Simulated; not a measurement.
# LaSb2Au: the band gap up the ladder of functionals, part 2 of 2

Plane waves, PAW; the cell is fixed at the r2SCAN geometry. The steps go on from the part before.

## (3) r2SCAN

After the self-consistent run the levels are solved at the k-points that the input lists.

File input.yaml:

```yaml
crystal:
  lattice:
    - [4.4404974879, 0.0, 0.0]
    - [0.0, 4.4404974879, 0.0]
    - [0.0, 0.0, 10.7541934542]
  atoms:
    - { symbol: La, position: [0.5, 0.0, 0.7464150725] }
    - { symbol: La, position: [0.0, 0.5, 0.2535849275] }
    - { symbol: Sb, position: [0.5, 0.0, 0.1678000479] }
    - { symbol: Sb, position: [0.0, 0.5, 0.8321999521] }
    - { symbol: Sb, position: [0.0, 0.0, 0.5] }
    - { symbol: Sb, position: [0.5, 0.5, 0.5] }
    - { symbol: Au, position: [0.0, 0.0, 0.0] }
    - { symbol: Au, position: [0.5, 0.5, 0.0] }
kpoints:
  mp_grid: { grid: [6, 6, 4] }
  band_path:
    path:
      - [0.0, 0.0, 0.0]
      - [0.0, 0.5, 0.0]
      - [0.5, 0.5, 0.0]
      - [0.0, 0.0, 0.5]
      - [0.0, 0.5, 0.5]
      - [0.5, 0.5, 0.5]
    npoints: 1
hamiltonian:
  xc: r2scan
scf:
  occupations: { method: fermi_dirac, width: 0.02 }
  n_extra_bands: 6
output:
  forces: true
  stress: true
  eigenvalues: true
```

Run with:

```
$ dft run input.yaml --threads 4 --pin off --max-ram 7372MiB --backend cpu --events-out ev --progress --plain --runs-dir out
```

The program printed:

```text
Warning: RAYON_NUM_THREADS=4 ignored (pool sized by the plan → 4); use --threads N
scf.n_extra_bands = 6 over 60 filled bands (N_el = 120.0): the run solves 66 bands
Engine: dft, aarch64-unknown-linux-gnu
Pseudopotentials: kind: paw
Pseudopotential: La, paw, valence charge 11, recommended cutoff 500 eV (meta_gga), La.paw
Pseudopotential: Sb, paw, valence charge 15, recommended cutoff 500 eV (meta_gga), Sb.paw
Pseudopotential: Au, paw, valence charge 19, recommended cutoff 500 eV (meta_gga), Au.paw
Functional definition: r2SCAN
  parameter k0 = 0.174
  parameter k1 = 0.065
  parameter a1 = 4.9479
  exchange = r2scan_x(k0 = k0, k1 = k1, a1 = a1)
  correlation = r2scan_c
Crystal: 8 atoms, lattice volume = 212.051 Å³
Basis set: ecut = 500 eV, 5355 PW (Γ), exchange–correlation on 144×144×320 points (64 copies of the dense FFT grid, shifted against one another)
Bands: 66, of which v1, the nominal top of the filled ones, is band 60 counted from 1 (59 counted from 0)
Symmetry: 16 space group operations
Space group: P4/nmm (ITA 129), of the structure as read, at distance tolerance 6.0e-5 Å
k-points: 30 of 144
Non-local potential: La, projectors of the file, l = 0: 3, l = 1: 2, l = 2: 2, l = 3: 3
Non-local potential: Sb, projectors of the file, l = 0: 2, l = 1: 2, l = 2: 2, l = 3: 2
Non-local potential: Au, projectors of the file, l = 0: 3, l = 1: 2, l = 2: 2, l = 3: 1
PAW form: soft (Blöchl's): semilocal exchange-correlation on the pseudo side does not see the compensation charge
PAW frozen core: La, regenerated for the run's functional (the file was generated under x = pbe(κ = 0.804, μ = 0.2195149727645171), c = pbe(β = 0.06672455060314922))
PAW frozen core: Sb, regenerated for the run's functional (the file was generated under x = pbe(κ = 0.804, μ = 0.2195149727645171), c = pbe(β = 0.06672455060314922))
PAW frozen core: Au, regenerated for the run's functional (the file was generated under x = pbe(κ = 0.804, μ = 0.2195149727645171), c = pbe(β = 0.06672455060314922))
PAW one-centre angular grid: La, 974 points (default); XC on 160 Gauss nodes
PAW one-centre angular grid: Sb, 590 points (default); XC on 160 Gauss nodes
PAW one-centre angular grid: Au, 590 points (default); XC on 160 Gauss nodes
Initial density: superposition of atomic densities (neutral atoms: chi_scale 0, normalization atom), corrected by the library's trained network
Initial wavefunctions: pseudopotential atomic-orbital guess
Functional: x = r2scan, c = r2scan; τ floored in thin density (d = 2e-4 eV/Å³)
SCF iter   1: F=—  HF=-64859.733673 eV  |F-HF|=—  |Δ(HF+E_count)|=         —  Δρ=9.96e-3  dr2=3.77e-1  dr2_τ=2.37e-2  ethr=1.77e-3  ⟨swp⟩=8.7  Hψ=8275  notcnv=0
preconditioner: auto → Kerker (q_TF=auto, 2.481 Å⁻¹)  [metal: Δε(μ)=0.038 eV  Ē_g=8.974 eV  σ=0.020 eV  W_gap=0.43  n_scr=56 (ndim 8)  ℏωp=19.8 eV  f_vac=0.000  D(μ)=1.70/eV (n_scr^D=4)]
SCF iter   2: F=—  HF=-64859.839123 eV  |F-HF|=—  |Δ(HF+E_count)|=   1.05e-1  Δρ=4.90e-3  dr2=1.17e-1  dr2_τ=4.39e-3  ethr=3.14e-4  ⟨swp⟩=4.1  Hψ=3661  notcnv=0  defer=41
SCF iter   3: F=—  HF=-64859.822227 eV  |F-HF|=—  |Δ(HF+E_count)|=   1.69e-2  Δρ=1.35e-3  dr2=8.95e-3  dr2_τ=4.85e-4  ethr=9.72e-5  ⟨swp⟩=5.8  Hψ=4052  notcnv=0  defer=44
SCF iter   4: F=—  HF=-64859.822469 eV  |F-HF|=—  |Δ(HF+E_count)|=   2.42e-4  Δρ=4.60e-4  dr2=8.17e-4  dr2_τ=3.90e-5  ethr=7.46e-6  ⟨swp⟩=3.7  Hψ=3895  notcnv=0  defer=41
SCF iter   5: F=—  HF=-64859.822580 eV  |F-HF|=—  |Δ(HF+E_count)|=   1.11e-4  Δρ=1.41e-4  dr2=1.52e-4  dr2_τ=2.77e-6  ethr=6.80e-7  ⟨swp⟩=2.1  Hψ=3060  notcnv=0  defer=41
SCF iter   6: F=—  HF=-64859.822567 eV  |F-HF|=—  |Δ(HF+E_count)|=   1.33e-5  Δρ=6.24e-5  dr2=4.32e-5  dr2_τ=7.24e-7  ethr=1.27e-7  ⟨swp⟩=2.1  Hψ=2981  notcnv=0  defer=41
SCF iter   7: F=—  HF=-64859.822626 eV  |F-HF|=—  |Δ(HF+E_count)|=   5.88e-5  Δρ=2.39e-5  dr2=1.24e-5  dr2_τ=4.20e-8  ethr=3.60e-8  ⟨swp⟩=2.0  Hψ=3148  notcnv=0  defer=41
SCF iter   8: F=—  HF=-64859.822625 eV  |F-HF|=—  |Δ(HF+E_count)|=   9.60e-7  Δρ=1.03e-5  dr2=1.50e-6  dr2_τ=1.14e-8  ethr=1.03e-8  ⟨swp⟩=2.0  Hψ=2945  notcnv=0  defer=41
SCF iter   9: F=—  HF=-64859.822625 eV  |F-HF|=—  |Δ(HF+E_count)|=   7.53e-8  Δρ=6.59e-6  dr2=3.47e-7  dr2_τ=2.08e-9  ethr=1.25e-9  ⟨swp⟩=2.0  Hψ=2961  notcnv=0  defer=41
SCF iter  10: F=-64859.822625 eV  HF=-64859.822625 eV  |F-HF|=9.71e-9  |Δ(HF+E_count)|=   5.68e-9  Δρ=1.76e-6  dr2=1.69e-8  dr2_τ=5.28e-10  ethr=8.33e-11  ⟨swp⟩=14.4  Hψ=10212  notcnv=0
SCF 1 converged in 10 iterations: F = -64859.822625 eV  dr2 = 1.69e-8
NSCF: frozen V_eff on 6 k-points
SCF converged after 10 iterations
Free energy (F): -64859.822625 eV
Harris-Foulkes:  -64859.822625 eV  (|F-HF|=9.71e-9)
Internal energy: -64859.820559 eV  (E = F + TS)
E sigma→0 (E₀):  -64859.821592 eV
Entropy (-TS):   -0.002065 eV (-0.258 meV/atom)
Fermi energy:    12.834580 eV
--- Per-component energies (eV) ---
  E_band       = -1334.193309
  E_kinetic    = 2421.575748
  E_local      = -13869.074991  (includes V_loc(G=0)·N_el)
  E_nonlocal   = 1794.126961
  E_hartree    = 6246.728939
  E_xc         = -1211.952891
  E_vxc        = -1348.655641  (∫ρ·V_xc dr)
  E_paw        = -48750.132314  (= ΣΔE_a)
  E_vpaw       = -2911.860685  (= ΣTr[D̂ρ^β])
  E_aug_tail   = 0.001421  (compensation charges beyond the density's cutoff)
  E_vtau       = 86.230339  (kinetic-family band-sum trace: ∫τ·v_τ [+ j·A + Jᵃ·Aᵃ] dr)
  E_ewald      = -11492.901956
  E_core_change = 1.808525  (= ΣΔE_core)
  E_smearing   = -0.002065  (= −TS)
  E_closure    = 0.000000  (closes the sum)
  Σ components = -64859.822625   (vs F -64859.822625, Δ=0.00e0)
--- Forces (eV/Å), atoms counted from 1 ---
  atom   1  La    -0.00000000     0.00000000    -0.03099182
  atom   2  La     0.00000000     0.00000000     0.03099182
  atom   3  Sb     0.00000000     0.00000000    -0.02600812
  atom   4  Sb     0.00000000     0.00000000     0.02600812
  atom   5  Sb     0.00000000     0.00000000    -0.00000000
  atom   6  Sb    -0.00000000     0.00000000     0.00000000
  atom   7  Au     0.00000000     0.00000000    -0.00000000
  atom   8  Au     0.00000000     0.00000000    -0.00000000
  max |Σ_I F_I| component: 1.04e-17 eV/Å
--- Stress (GPa, compression-positive) ---
        0.064052      -0.000000       0.000000
       -0.000000       0.064052      -0.000000
        0.000000      -0.000000      -0.079618
  P = ⅓ Tr σ = 0.0162 GPa (0.162 kbar)
--- Band table (eV; the first three rows and the last of 30) ---
  k-point 0: bands = ["-94.9772", "-94.9750", "-45.8774", "-45.8697", "-45.8396", "-45.8396", "-45.7987", "-45.7987", "-21.0217", "-21.0208", "-16.8871", "-16.8144", "-16.7153", "-16.6466", "-16.6466", "-16.6437", "-16.6201", "-16.6001", "-16.6001", "-16.5912", "-16.5911", "-16.5902", "-16.5902", "-16.5900", "-16.5900", "-16.5652", "-16.5646", "-16.5525", "-16.5503", "-16.5305", "-4.4832", "-4.3938", "-4.2869", "-4.2869", "-4.2848", "-4.2848", "1.1866", "2.1137", "2.7553", "6.5391", "6.6514", "6.9745", "7.1840", "7.1984", "7.1984", "8.3773", "8.5060", "8.5060", "9.1881", "9.3124", "9.6732", "9.6732", "9.7515", "10.0733", "11.1844", "11.1844", "11.6500", "12.0895", "13.0007", "13.3063", "13.3063", "14.2627", "14.7084", "14.9113", "14.9113", "14.9787"]
  k-point 1: bands = ["-94.9772", "-94.9750", "-45.8774", "-45.8697", "-45.8396", "-45.8396", "-45.7987", "-45.7987", "-21.0216", "-21.0210", "-16.8871", "-16.8144", "-16.7153", "-16.6466", "-16.6466", "-16.6437", "-16.6201", "-16.6001", "-16.6001", "-16.5912", "-16.5911", "-16.5902", "-16.5902", "-16.5900", "-16.5900", "-16.5652", "-16.5646", "-16.5525", "-16.5504", "-16.5305", "-4.4722", "-4.4054", "-4.2882", "-4.2882", "-4.2835", "-4.2835", "1.2404", "1.9854", "2.8327", "6.5413", "6.5954", "7.0719", "7.1840", "7.1974", "7.1974", "8.3645", "8.5066", "8.5066", "8.9677", "9.3124", "9.6838", "9.6838", "10.0326", "10.0733", "11.1579", "11.1579", "11.7472", "11.8895", "12.9816", "13.3282", "13.3282", "14.0094", "14.7570", "14.9360", "14.9360", "14.9585"]
  k-point 2: bands = ["-94.9772", "-94.9750", "-45.8774", "-45.8697", "-45.8396", "-45.8396", "-45.7987", "-45.7987", "-21.0213", "-21.0213", "-16.8871", "-16.8144", "-16.7153", "-16.6466", "-16.6466", "-16.6437", "-16.6201", "-16.6001", "-16.6001", "-16.5912", "-16.5910", "-16.5902", "-16.5902", "-16.5900", "-16.5900", "-16.5652", "-16.5646", "-16.5524", "-16.5505", "-16.5305", "-4.4546", "-4.4237", "-4.2890", "-4.2890", "-4.2827", "-4.2827", "1.3102", "1.8569", "2.8944", "6.5434", "6.5550", "7.1583", "7.1840", "7.1964", "7.1964", "8.3519", "8.5072", "8.5072", "8.8123", "9.3124", "9.6946", "9.6946", "10.0733", "10.2709", "11.1314", "11.1314", "11.6755", "11.8606", "12.9500", "13.3502", "13.3502", "13.7908", "14.7657", "14.9169", "14.9169", "14.9786"]
  k-point 29: bands = ["-94.9761", "-94.9761", "-45.8735", "-45.8735", "-45.8436", "-45.8436", "-45.7953", "-45.7953", "-21.0036", "-21.0036", "-16.7908", "-16.7908", "-16.7598", "-16.7598", "-16.6515", "-16.6515", "-16.5956", "-16.5956", "-16.5928", "-16.5928", "-16.5906", "-16.5906", "-16.5896", "-16.5896", "-16.5612", "-16.5612", "-16.5514", "-16.5514", "-16.5453", "-16.5453", "-4.4725", "-4.4725", "-4.4720", "-4.4720", "-4.3387", "-4.3387", "2.9146", "2.9146", "3.8034", "3.8034", "6.4910", "6.4910", "7.7579", "7.7579", "7.8689", "7.8689", "8.0930", "8.0930", "8.3410", "8.3410", "8.8508", "8.8508", "10.3134", "10.3134", "10.6011", "10.6011", "10.7782", "10.7782", "11.0049", "11.0049", "14.7351", "14.7351", "14.8421", "14.8421", "15.0127", "15.0127"]
```

Run time: 22 s. Hardware: 4 threads of Arm Neoverse V1, shared host; peak memory 1.3 GiB.

Levels at the named points, in eV from the top of band v (v: the last filled band by count, c: the next):

```
point    v−1      v      c    c+1
    Γ  -0.35  -0.04  -0.04   0.91
    X  -1.33  -1.33  -0.83  -0.83
    M  -2.31  -2.31   1.30   1.30
    Z  -0.40   0.00   0.00   0.44
    R  -1.14  -1.14  -0.41  -0.41
    A  -2.35  -2.35   1.38   1.38
```

r2SCAN: no gap; the band counted as the lowest empty one dips 0.83 eV below the top of the last filled one.

## (4) All levels side by side

What follows sums up all 2 parts.

```
 level  gap (eV)     kind  from PBE (eV)
   PBE     -0.91  overlap              0
r2SCAN     -0.83  overlap          +0.08
```

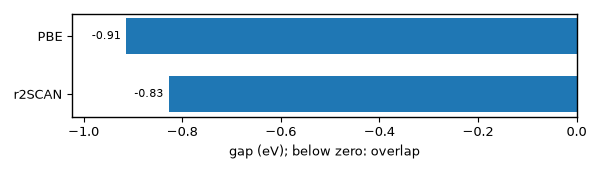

The gap by level: semilocal functionals blue.

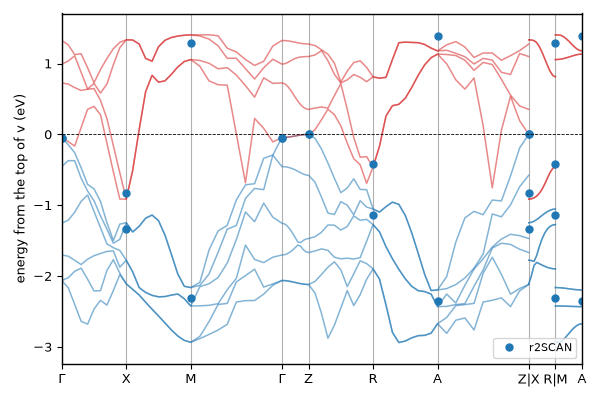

Bands v and c of other levels at the special points, laid over the PBE bands; each set has its own valence top at zero.

In words: Every level leaves the bands touching or overlapping. Spin-orbit coupling is left out, though the cell holds Au (Z = 79); in an element this heavy it can shift bands and gaps by tenths of an eV.
